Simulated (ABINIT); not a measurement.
## Run report: TiAl, positron calculation (part 1 of 2)

- system: TiAl (P4/mmm, 2 atoms in the cell)
- method: Kohn-Sham DFT of a periodic cell, LDA, JTH PAW LDA v2.0, no spin polarisation (ABINIT 10.8.3)

The structure derives from an entry of the Crystallography Open Database.

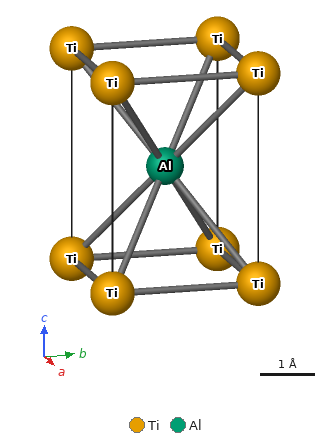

**Figure 1.** The input geometry (ball-and-stick view of the cell of the calculation, seen slightly off an axis). An atom can appear more than once, as a periodic image.

Results in brief

```csv
quantity,value
outcome,converged
space group (tolerance 0.01 Å),P4/mmm (123)
electrons treated,15
free energy,−1656.8874 eV
positron lifetime (one of the program's estimates),142.6 ps
Fermi energy,8.263 eV
gap on the k-point mesh,none (metallic)
pressure,−6.90 GPa
largest force (length of the vector),under 0.001 eV/Å
hardware,"1 thread of Arm Neoverse V1, 112 GiB of memory available, shared host"
```

Remarks

Points of doubt noted for this run: PAW basis incomplete for positron. The cell is under a tension of 6.9 GPa at this level, so it is not at its equilibrium volume.

The input
```
# Datasets
ndtset 2

# Pseudopotentials
pp_dirpath "./"
pseudos "Ti.LDA_PW-JTH.xml, Al.LDA_PW-JTH.xml"

# Structure
acell 5.3617199334 5.3617199334 7.6705873125
rprim
     1.0000000000     0.0000000000     0.0000000000
     0.0000000000     1.0000000000     0.0000000000
     0.0000000000     0.0000000000     1.0000000000
ntypat 2
znucl 22 13
natom 2
typat 1 2
xred
            0.0            0.0            0.0
            1/2            1/2            1/2

# Plane-wave basis
ecut 353.748021 eV
pawecutdg 26.0

# Exchange and correlation
ixc 7

# SCF cycle
nstep 80

# Output
iomode 3
prteig 0
prtebands 0
prtwf 0

# Dataset 1: electrons
kptopt1 1
ngkpt1 6 6 5
nshiftk1 1
shiftk1 0.0 0.0 0.0
nband1 12
occopt1 3
tsmear1 0.00499791
tolvrs1 1.0e-10
prtden1 1

# Dataset 2: positron in the electrons' density
positron2 1
ixcpositron2 1
getden2 1
kptopt2 0
nkpt2 1
kpt2 0.0 0.0 0.0
nband2 1
occopt2 2
occ2 1.0
posocc2 1.0
toldfe2 1.0e-7
nline2 10
nnsclo2 2
optforces2 0
optstress2 0
prtden2 0
```

Launched with:
```bash
abinit run.abi > log 2>&1
```

Output
```
.Version 10.8.3 of ABINIT
 DATASET    1 : space group P4/m m m (#123); Bravais tP (primitive tetrag.)
================================================================================
 Values of the parameters that define the memory need for DATASET  1.
     intxc =       0    ionmov =       0      iscf =      17    lmnmax =      18
     lnmax =       6     mgfft =      27  mpssoang =       3    mqgrid =    3001
     natom =       2  nloc_mem =       2    nspden =       1   nspinor =       1
    nsppol =       1      nsym =      16    n1xccc =       1    ntypat =       2
    occopt =       3   xclevel =       1
       mpw =         508          nfft =        8748          nkpt =          30
 PAW method is used; the additional fine FFT grid is defined by:
   mgfftf=        36    nfftf =     26244
================================================================================
================================================================================

 DATASET    2 : space group P4/m m m (#123); Bravais tP (primitive tetrag.)
================================================================================
 Values of the parameters that define the memory need for DATASET  2.
     intxc =       0    ionmov =       0      iscf =      17    lmnmax =      18
     lnmax =       6     mgfft =      27  mpssoang =       3    mqgrid =    3001
     natom =       2  nloc_mem =       2    nspden =       1   nspinor =       1
    nsppol =       1      nsym =      16    n1xccc =       1    ntypat =       2
    occopt =       2   xclevel =       1
       mpw =         249          nfft =        8748          nkpt =           1
 PAW method is used; the additional fine FFT grid is defined by:
   mgfftf=        36    nfftf =     26244
================================================================================
================================================================================

--------------------------------------------------------------------------------
------------- Echo of variables that govern the present computation ------------
--------------------------------------------------------------------------------
 -outvars: echo values of preprocessed input variables --------
            acell      5.3617199334E+00  5.3617199334E+00  7.6705873125E+00 Bohr
              amu      4.78800000E+01  2.69815390E+01
             ecut      1.30000000E+01 Hartree
           getden1          0
           getden2          1
              ixc           7
           jdtset        1    2
           kptopt1          1
           kptopt2          0
         kptrlatt        6    0    0      0    6    0      0    0    5
          kptrlen1     3.21703196E+01
          kptrlen2     3.00000000E+01
            natom           2
            nband1         12
            nband2          1
           ndtset           2
            ngfft          18      18      27
          ngfftdg          27      27      36
             nkpt1         30
             nkpt2          1
            nline1          4
            nline2         10
           nnsclo1          0
           nnsclo2          2
            nstep          80
             nsym          16
           ntypat           2
           occopt1          3
           occopt2          2
        optforces1          2
        optforces2          0
        optstress1          1
        optstress2          0
        pawecutdg      2.60000000E+01 Hartree
         positron1          0
         positron2          1
           prtden1          1
           prtden2          0
        prtebands           0
           prteig           0
            prtwf           0
           shiftk1     0.00000000E+00  0.00000000E+00  0.00000000E+00
           shiftk2     5.00000000E-01  5.00000000E-01  5.00000000E-01
          spgroup         123
           toldfe1     0.00000000E+00 Hartree
           toldfe2     1.00000000E-07 Hartree
           tolvrs1     1.00000000E-10
           tolvrs2     0.00000000E+00
           tsmear1     4.99791000E-03 Hartree
           tsmear2     1.00000000E-02 Hartree
            typat      1  2
           useylm           1
           xangst      0.0000000000E+00  0.0000000000E+00  0.0000000000E+00
                       1.4186499990E+00  1.4186499990E+00  2.0295499986E+00
            xcart      0.0000000000E+00  0.0000000000E+00  0.0000000000E+00
                       2.6808599667E+00  2.6808599667E+00  3.8352936563E+00
             xred      0.0000000000E+00  0.0000000000E+00  0.0000000000E+00
                       5.0000000000E-01  5.0000000000E-01  5.0000000000E-01
            znucl       22.00000   13.00000

================================================================================

 chkinp: Checking input parameters for consistency, jdtset=   1.

 chkinp: Checking input parameters for consistency, jdtset=   2.

================================================================================
== DATASET  1 ==================================================================

--- !DatasetInfo
iteration_state: {dtset: 1, }
dimensions: {natom: 2, nkpt: 30, mband: 12, nsppol: 1, nspinor: 1, nspden: 1, mpw: 508, }
cutoff_energies: {ecut:  13.0, pawecutdg:  26.0, }
electrons: {nelect:   1.50000000E+01, charge:   0.00000000E+00, occopt:   3.00000000E+00, tsmear:   4.99791000E-03, }
meta: {optdriver: 0, ionmov: 0, optcell: 0, iscf: 17, paral_kgb: 0, }
...

 Exchange-correlation functional for the present dataset will be:
  LDA: Perdew-Wang 92 LSD fit to Ceperley-Alder data - ixc=7
  J.P.Perdew and Y.Wang, PRB 45, 13244 (1992)

 Real(R)+Recip(G) space primitive vectors, cartesian coordinates (Bohr,Bohr^-1):
 R(1)=  5.3617199  0.0000000  0.0000000  G(1)=  0.1865073  0.0000000  0.0000000
 R(2)=  0.0000000  5.3617199  0.0000000  G(2)=  0.0000000  0.1865073  0.0000000
 R(3)=  0.0000000  0.0000000  7.6705873  G(3)=  0.0000000  0.0000000  0.1303681
 Unit cell volume ucvol=  2.2051436E+02 bohr^3
 Angles (23,13,12)=  9.00000000E+01  9.00000000E+01  9.00000000E+01 degrees

 Coarse grid specifications (used for wave-functions):

 getcut: wavevector=  0.0000  0.0000  0.0000  ngfft=  18  18  27
         ecut(hartree)=     13.000   => boxcut(ratio)=   2.06839

 Fine grid specifications (used for densities):

 getcut: wavevector=  0.0000  0.0000  0.0000  ngfft=  27  27  36
         ecut(hartree)=     26.000   => boxcut(ratio)=   2.04466

--- Pseudopotential description ------------------------------------------------
- pspini: atom type   1  psp file is ./Ti.LDA_PW-JTH.xml
 Pseudopotential format is: paw10
 basis_size (lnmax)=  6 (lmn_size= 18), orbitals=   0   0   1   1   2   2
 Spheres core radius: rc_sph= 2.30802695
 Shapefunction is BESSEL type: shapef(r,l)=aa(1,l)*jl(q(1,l)*r)+aa(2,l)*jl(q(2,l)*r)
 Radius for shape functions =  2.01037111
 Compensation charge density is not taken into account in XC energy/potential

- pspini: atom type   2  psp file is ./Al.LDA_PW-JTH.xml
 Pseudopotential format is: paw10
 basis_size (lnmax)=  4 (lmn_size=  8), orbitals=   0   0   1   1
 Spheres core radius: rc_sph= 1.90363307
 Shapefunction is SIN type: shapef(r)=[sin(pi*r/rshp)/(pi*r/rshp)]**2
 Radius for shape functions =  1.60786206
 Compensation charge density is not taken into account in XC energy/potential

   3.04123206E+02                                ecore*ucvol(ha*bohr**3)
--------------------------------------------------------------------------------

================================================================================

--- !BeginCycle
iteration_state: {dtset: 1, }
solver: {iscf: 17, nstep: 80, nline: 4, wfoptalg: 10, }
tolerances: {tolvrs: 1.00E-10, }
...

     iter   Etot(hartree)      deltaE(h)  residm     nres2
 ETOT  1  -60.081731829350    -6.008E+01 3.809E+00 4.697E+00
 ETOT  2  -60.894667211785    -8.129E-01 1.351E-01 6.165E-01
 ETOT  3  -60.890548805812     4.118E-03 6.764E-02 2.117E-01
 ETOT  4  -60.889518792029     1.030E-03 9.303E-03 9.015E-03
 ETOT  5  -60.889494120437     2.467E-05 4.673E-03 9.904E-04
 ETOT  6  -60.889488354707     5.766E-06 1.353E-03 7.263E-05
 ETOT  7  -60.889488087847     2.669E-07 7.587E-03 1.354E-05
 ETOT  8  -60.889488037904     4.994E-08 8.420E-04 4.998E-07
 ETOT  9  -60.889488037131     7.736E-10 8.862E-04 9.852E-09
 ETOT 10  -60.889488037153    -2.262E-11 9.559E-05 6.252E-10
 ETOT 11  -60.889488037151     2.338E-12 1.105E-04 2.717E-11

 At SCF step   11       nres2   =  2.72E-11 < tolvrs=  1.00E-10 =>converged.

 Cartesian components of stress tensor (hartree/bohr^3)
  sigma(1 1)=  2.48602783E-04  sigma(3 2)=  0.00000000E+00
  sigma(2 2)=  2.48602783E-04  sigma(3 1)=  0.00000000E+00
  sigma(3 3)=  2.06357838E-04  sigma(2 1)=  0.00000000E+00

--- !ResultsGS
iteration_state: {dtset: 1, }
comment   : Summary of ground state results
lattice_vectors:
- [  5.3617199,   0.0000000,   0.0000000, ]
- [  0.0000000,   5.3617199,   0.0000000, ]
- [  0.0000000,   0.0000000,   7.6705873, ]
lattice_lengths: [   5.36172,    5.36172,    7.67059, ]
lattice_angles: [ 90.000,  90.000,  90.000, ] # degrees, (23, 13, 12)
lattice_volume:   2.2051436E+02
convergence: {deltae:  2.338E-12, res2:  2.717E-11, residm:  1.105E-04, diffor: null, }
etotal    :  -6.08894880E+01
entropy   :   0.00000000E+00
fermie    :   3.03661426E-01
cartesian_stress_tensor: # hartree/bohr^3
- [  2.48602783E-04,   0.00000000E+00,   0.00000000E+00, ]
- [  0.00000000E+00,   2.48602783E-04,   0.00000000E+00, ]
- [  0.00000000E+00,   0.00000000E+00,   2.06357838E-04, ]
pressure_GPa:  -6.8999E+00
xred      :
- [  0.0000E+00,   0.0000E+00,   0.0000E+00, Ti]
- [  5.0000E-01,   5.0000E-01,   5.0000E-01, Al]
cartesian_forces: # hartree/bohr
- [ -0.00000000E+00,  -0.00000000E+00,  -0.00000000E+00, ]
- [ -0.00000000E+00,  -0.00000000E+00,  -0.00000000E+00, ]
force_length_stats: {min:   0.00000000E+00, max:   0.00000000E+00, mean:   0.00000000E+00, }
...

 Integrated electronic density in atomic spheres:
 ------------------------------------------------
 Atom  Sphere_radius  Integrated_density
    1        2.30803         10.20702041
    2        1.90363          0.79444714

================================================================================

 ----iterations are completed or convergence reached----

 Mean square residual over all n,k,spin=   54.907E-08; max=  11.048E-05
 reduced coordinates (array xred) for    2 atoms
       0.000000000000      0.000000000000      0.000000000000
       0.500000000000      0.500000000000      0.500000000000
 rms dE/dt=  0.0000E+00; max dE/dt=  0.0000E+00; dE/dt below (all hartree)
    1       0.000000000000      0.000000000000      0.000000000000
    2       0.000000000000      0.000000000000      0.000000000000

 cartesian coordinates (angstrom) at end:
    1      0.00000000000000     0.00000000000000     0.00000000000000
    2      1.41864999903739     1.41864999903739     2.02954999863147
```
